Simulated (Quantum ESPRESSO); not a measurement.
# X-ray absorption near the Ti K edge of TiAg, by direction of the field

TiAg, tetragonal, space group P4/mmm (No. 123); a = 2.902 Å and c = 4.077 Å. The nearest neighbours of the Ti atom in question are eight Ag at 2.89 Å and four Ti at 2.90 Å. Quantum ESPRESSO's XSpectra gave the spectrum, with LDA and dipole transitions into the empty bands. One of the 8 atoms of the repeated cell carries a core hole, and the excited electron sits in the lowest empty state. The lines are broadened by a Lorentzian of 0.47 eV half width that widens to 1.75 eV at 25 eV.

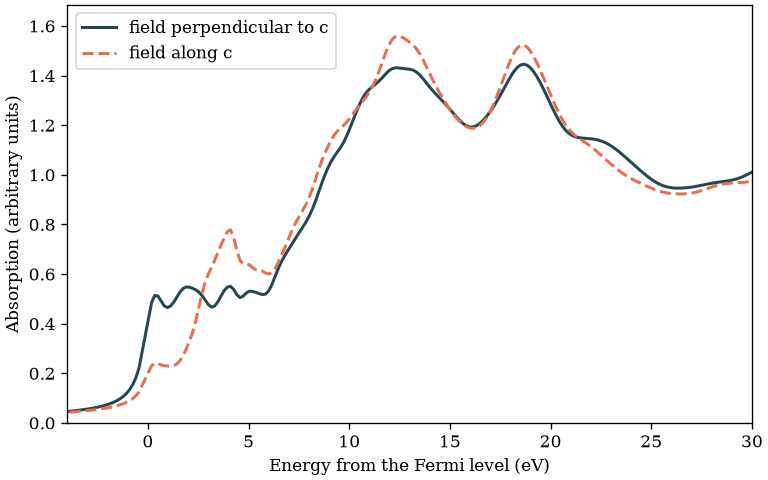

The highest maximum belongs to the field along c, at 12.4 eV; the curve for the field perpendicular to c peaks at 18.7 eV with 93 % of that height. The 1s level is round, so the dependence on direction comes from the empty p states alone. Quadrupole transitions into the 3d states, which add to the pre-edge, are left out. With holes 5.8 Å apart the shape may not be converged with the size of the cell.

Unless a measurement is named, the values are calculated.

Run times and hardware (LDA, TiAg, cutoff 45 Ry), all on 4 MPI ranks of Arm Neoverse V1, shared host:

| program | run | atoms | k-mesh | core hole | wall time |
| --- | --- | --- | --- | --- | --- |
| Quantum ESPRESSO's pw.x | SCF | 2 | 9×9×7 | – | 5 s |
| Quantum ESPRESSO's pw.x | SCF | 8 | 6×6×6 | XCH | 2 min |
| Quantum ESPRESSO's xspectra.x | absorption spectrum | 8 | 6×6×6 | XCH | 3.3 min |

Each time is that of one step. Some steps read the files of earlier runs, which need not all be listed here.

[This study's Quantum ESPRESSO runs used version 7.5.]
